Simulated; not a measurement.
# LiNH (quartet): wave-function methods side by side at angle Li2–N1–H3 = 73.3°, 6-31G, part 2 of 2

Gaussian basis; 6-31G, core rule «outside noble gas», up to 2 orbitals frozen.

### Step 12. CASSCF and NEVPT2, 5 electrons in 5 orbitals

File in.yaml:

```yaml
crystal:
  periodic: [false, false, false]
  atoms:
    - {symbol: N, position_ang: [-0.573279, 0.000000, 0.369789]}
    - {symbol: Li, position_ang: [1.119487, 0.000000, -0.889663]}
    - {symbol: H, position_ang: [0.257339, 0.000000, 0.987786]}
basis:
  gaussian: {orbitals: 6-31G}
magnetization: {spin_polarized: false, initial_magnetization: 3}
correlation: {method: sc_nevpt2, electrons: outside_noble_gas, active_space: {window: {electrons: 5, orbitals: 5}}}
```

Launch:

```sh
$ dft run in.yaml --threads 1 --pin off --events-out ev --progress --plain --max-ram 2393MiB
```

The program printed:

```text
Functional definition: HF
  name "HF"
  cite "Fock, Z. Phys. 61, 126 (1930) doi:10.1007/BF01340294"
  parent pbe
  exchange = exact_x
  correlation = 0
290 factors; integrals over basis functions are off by at most 2.5e-4 eV
mean field evaluation 1: about -1696.1193 eV, gradient 9.1e0 eV
mean field evaluation 2: about -1696.1286 eV, gradient 9.1e0 eV
mean field evaluation 4: about -1696.6742 eV, gradient 1.0e0 eV
mean field evaluation 8: about -1696.6898 eV, gradient 3.4e-3 eV
mean field -1696.68980613 eV, -62.3522003177 hartree, gradient 4.3e-6 eV, S^2 3.750000; 0 other end points of the search recorded, 0 dependent functions left out
reference -1696.68980613 eV, -62.3522003177 hartree; 7, 4 occupied and 13, 16 virtual orbitals, 290 factors
state -1697.34520974 eV, -62.3762859561 hartree
state -1697.34520974 eV, -62.3762859561 hartree; corrected -1698.48023222 eV, -62.4179972628 hartree
Total energy: -1698.48023222 eV, -62.4179972628 hartree
```

Wall time 0.12 s (1 thread of AMD EPYC 9B45, shared host).

From the report: 17 determinants; active occupations 1.97, 1.00, 1.00, 1.00, 0.03.

### Step 13. Full CI

in.yaml: that of step 12 with these lines changed.

```diff
@@ -9,2 +9,2 @@
 magnetization: {spin_polarized: false, initial_magnetization: 3}
-correlation: {method: sc_nevpt2, electrons: outside_noble_gas, active_space: {window: {electrons: 5, orbitals: 5}}}
+correlation: {method: fci, electrons: outside_noble_gas}
```

Same command.

The program printed:

```text
Functional definition: HF
  name "HF"
  cite "Fock, Z. Phys. 61, 126 (1930) doi:10.1007/BF01340294"
  parent pbe
  exchange = exact_x
  correlation = 0
447 factors; integrals over basis functions are off by at most 1.3e-7 eV
mean field evaluation 1: about -1696.1193 eV, gradient 9.1e0 eV
mean field evaluation 2: about -1696.1286 eV, gradient 9.1e0 eV
mean field evaluation 4: about -1696.6742 eV, gradient 1.0e0 eV
mean field evaluation 8: about -1696.6898 eV, gradient 3.4e-3 eV
mean field -1696.68980773 eV, -62.3522003765 hartree, gradient 4.3e-6 eV, S^2 3.750000; 0 other end points of the search recorded, 0 dependent functions left out
mean field evaluation 16: about -1696.2472 eV, gradient 6.9e0 eV
mean field evaluation 32: about -1691.4885 eV, gradient 2.2e0 eV
2 core orbitals not correlated: weight in the atoms' cores, before any rotation towards them, 1.000 or more for the frozen orbitals, at most 0.000 for the correlated occupied ones
reference -1696.68980773 eV, -62.3522003765 hartree; 5, 2 occupied and 13, 16 virtual orbitals, 447 factors
state -1698.80695111 eV, -62.4300039605 hartree
Total energy: -1698.80695111 eV, -62.4300039605 hartree
```

It took 3.2 s on 1 thread of AMD EPYC 9B45, shared host.

From the report: 658,896 determinants, symmetry A''.

### Step 14. Natural occupations

Natural occupations of the FCI state about the gap (report; correlated orbitals 1 to 10): 1.981, 1.963, 0.997, 0.994, 0.994, 0.033, 0.014, 0.008, 0.008, 0.003. The count of effectively unpaired electrons, Σ n²(2 − n)², is 3.01; a single determinant of this spin has 3.

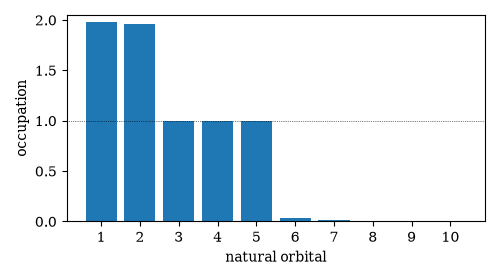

Natural occupations of the FCI state.

### Step 15. All levels against the top one

The yardstick is full CI for this spin, exact in this basis with these frozen cores. Rows without a time are mean-field rows or come out of runs for another level: lower rungs of the coupled-cluster runs, CASSCF and MRCISD of the multireference runs, or the Hartree-Fock search. The times of RCCSD(T), UCCSD(T) include forces.

Differences are taken before rounding.

```
       method  energy from the lowest ROHF (kcal/mol)  from FCI (kcal/mol)    time
          ROHF                                   0.00               +48.82        
          UHF                                  -2.87               +45.95        
         RMP2                                 -38.98                +9.85        
         UMP2                                 -39.66                +9.16        
         CISD                                 -47.28                +1.54  0.24 s
        RCCSD                                 -48.19                +0.63        
        UCCSD                                 -48.21                +0.61        
     RCCSD(T)                                 -48.64                +0.18  0.42 s
     UCCSD(T)                                 -48.66                +0.16  0.42 s
      BCCD(T)                                 -48.63                +0.19  0.33 s
       RCCSDT                                 -48.76                +0.06        
       UCCSDT                                 -48.78                +0.04        
    RCCSDT(Q)                                 -48.82                +0.01   1.1 s
    UCCSDT(Q)                                 -48.84                -0.02   1.1 s
      RCCSDTQ                                 -48.82                 0.00     8 s
      UCCSDTQ                                 -48.85                -0.02     8 s
  CASSCF pair                                 -15.11               +33.71        
  NEVPT2 pair                                 -41.29                +7.53  0.12 s
  MRCISD pair                                 -47.70                +1.12        
MRCISD+Q pair                                 -48.55                +0.28   0.3 s
          FCI                                 -48.82                    0   3.2 s
```

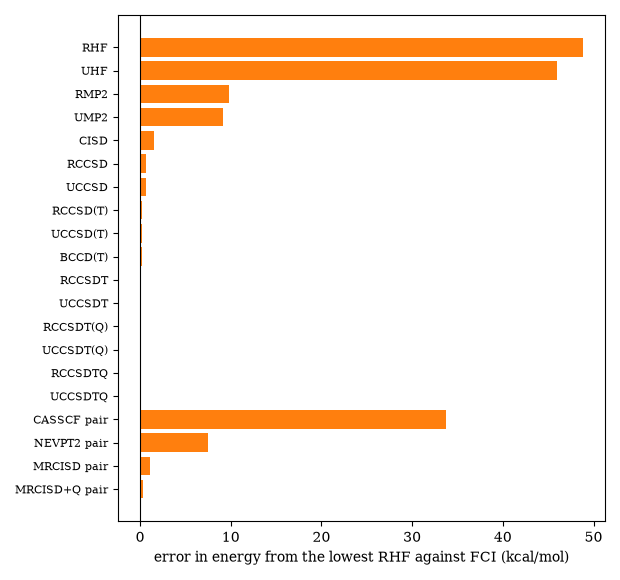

Error of each method against FCI.

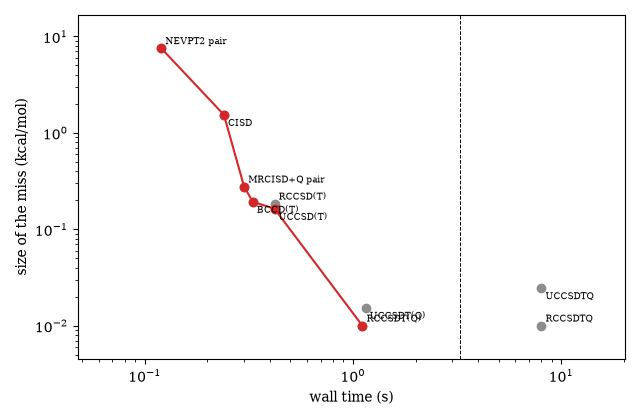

Accuracy for the time spent; red marks the levels that beat every quicker one drawn (of those quicker than the yardstick), and the dashed line is the time of FCI. Misses under 0.01 kcal/mol are drawn at that value. Times are from a shared host. Runs this short are mostly start-up, so their order is noise.

### Step 16. What came out

The summary covers parts 1 to 2.

| quantity | value |
| --- | --- |
| FCI from the ROHF energy | -2.1171 eV |
| RMP2 from FCI | +9.85 kcal/mol |
| UMP2 from FCI | +9.16 kcal/mol |
| RCCSD from FCI | +0.63 kcal/mol |
| RCCSD(T) from FCI | +0.18 kcal/mol |
| UCCSD(T) from FCI | +0.16 kcal/mol |
| RCCSDT(Q) from FCI | +0.01 kcal/mol |
| UCCSDT(Q) from FCI | -0.02 kcal/mol |
| NEVPT2 pair from FCI | +7.53 kcal/mol |
| MRCISD+Q pair from FCI | +0.28 kcal/mol |
| levels within 1 kcal/mol (43 meV) | RCCSD, UCCSD, RCCSD(T), UCCSD(T), BCCD(T), RCCSDT, UCCSDT, RCCSDT(Q), UCCSDT(Q), RCCSDTQ, UCCSDTQ, MRCISD+Q pair |
| T1 diagnostic | 0.020 |
| effectively unpaired electrons | 3.01 |

RCCSD(T) lands +0.18 kcal/mol from the yardstick (0.4 % of the correlation energy). One determinant dominates. Of the multireference levels listed MRCISD+Q pair comes nearest in total energy (+0.28 kcal/mol), which doesn't show that its space is the better one. These misses are within one basis, not against nature; the frozen cores of restricted and unrestricted runs differ, which can shift their rows.

Levels on UHF freeze UHF's core orbitals, full CI those of ROHF, so the U rows can settle a little off it for that reason alone.

With open shells the CI space here admits some higher excitations, so it is larger than plain CISD.
